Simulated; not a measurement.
# Which axis? Three views of La₁₆Al₁₃

La₁₆Al₁₃ (space group P6̄2m, No. 189), a = 9.026 Å and c = 11.038 Å. This is the relaxed structure, by PBEsol.

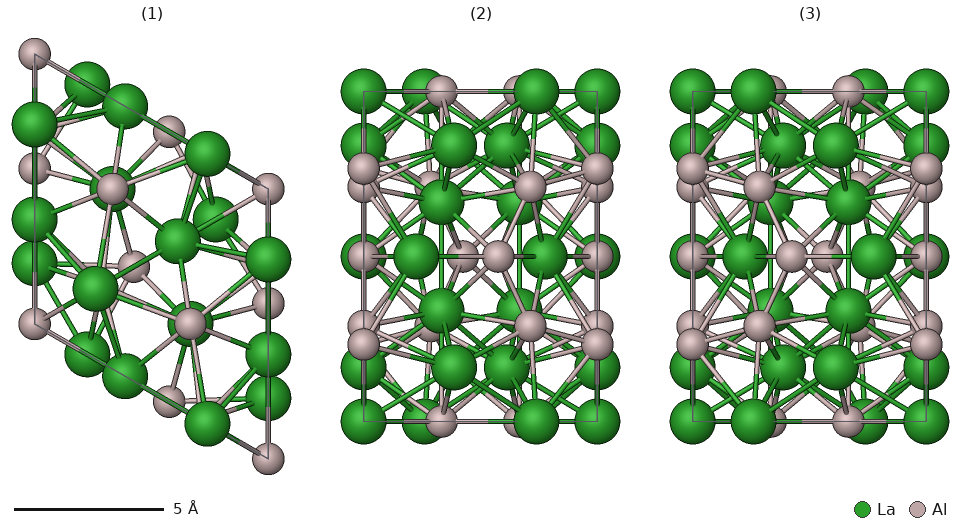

## Read from the plot

1. Which panel looks down c?

## Answers

1. Panel (1). Down c the outline of a hexagonal cell is a rhombus with angles of 60° and 120°, 9.03 Å on a side. The other two show rectangles of 7.82 by 11.04 Å, since a and b make an angle of 120° and so one of them is seen foreshortened.

Atoms that lie behind one another merge in such a view: the 56 balls drawn show at 42 places down a, 42 places down b and 31 places down c.

The run says nothing on whether this crystal structure is the stable one.

Measured cost: 5.4 min on 4 threads of Intel Xeon Platinum 8488C (Sapphire Rapids), shared host (cell relaxation, PBEsol, La16Al13, 29 atoms, k-mesh 4×5×5, cutoff 420 eV).
